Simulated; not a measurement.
# The band structure of WC, by element

Qusongite (WC), hexagonal, space group P6̄m2 (No. 187), a = 2.907 Å and c = 2.837 Å. Computed with PBE (a plane-wave cutoff of 1290 eV and 18 × 18 × 14 k-points). The size of the dots shows how much of each state lies on each element, as shares of the weight projected on atoms.

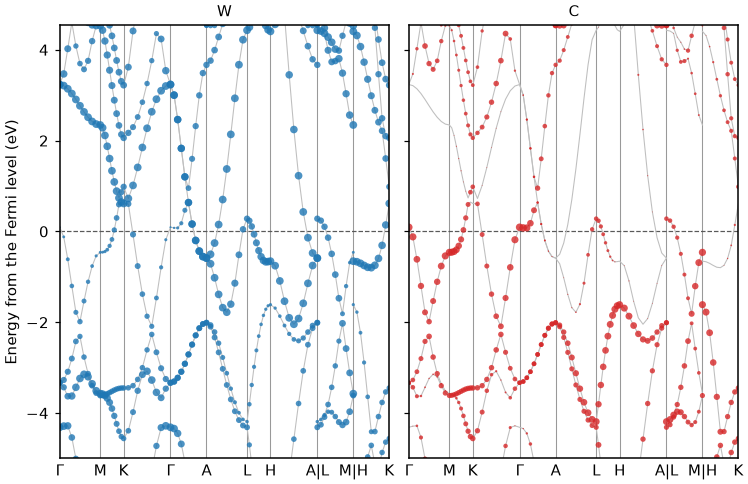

Within 0.3 eV of the Fermi level the states on these lines have 61 % of their weight on W and 39 % on C. No spin–orbit coupling is included, which for W changes the bands noticeably.

Run time: 56 s on 2 threads of Arm Neoverse V2, shared host (SCF, bands and DOS, PBE, WC, 2 atoms, k-mesh 18×18×14, cutoff 1290 eV, dense mesh 24×24×22).
